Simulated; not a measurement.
# How the atoms sit in BaPdF₄

BaPdF₄ (space group I4/mcm, No. 140), a = 6.258 Å and c = 10.992 Å. The picture shows the structure after relaxing cell and atoms with PBE.

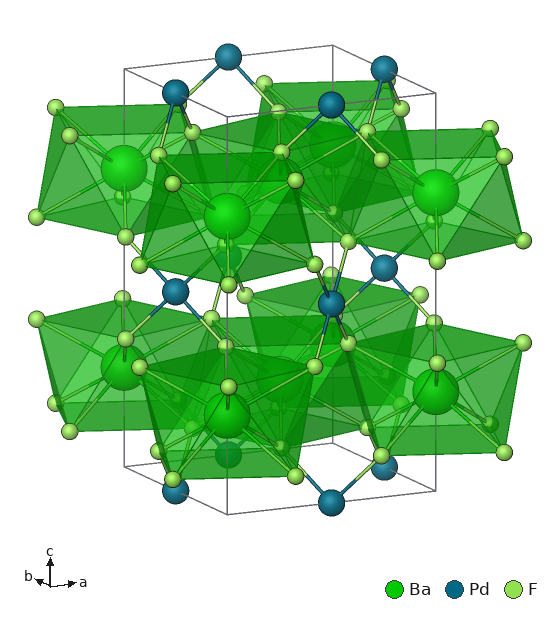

The Ba atoms sit inside the shaded polyhedra. Thin lines mark the conventional cell. Atoms beyond the cell are drawn where they complete the neighbours of those inside.

Each Ba has eight F neighbours, 2.70 Å away, at the corners of a square antiprism. Each Pd has four F neighbours, 2.00 Å away, in a flat square. The BaF₈ square antiprisms share edges with one another. Each F is bound to two Ba and one Pd. The bonds link all atoms into one three-dimensional net.

The conventional cell holds 4 formula units in 430.5 Å³, which makes a density of 4.93 g/cm³. The structure is taken as given: this run doesn't tell whether it is the form that the compound takes at room conditions.

Run time: 3.1 min on 1 thread of Intel Xeon Platinum 8259CL at 2.50GHz (Skylake/Cascade Lake), shared host (cell relaxation, PBE, BaPdF4, 12 atoms, k-mesh 6×6×6, cutoff 420 eV).
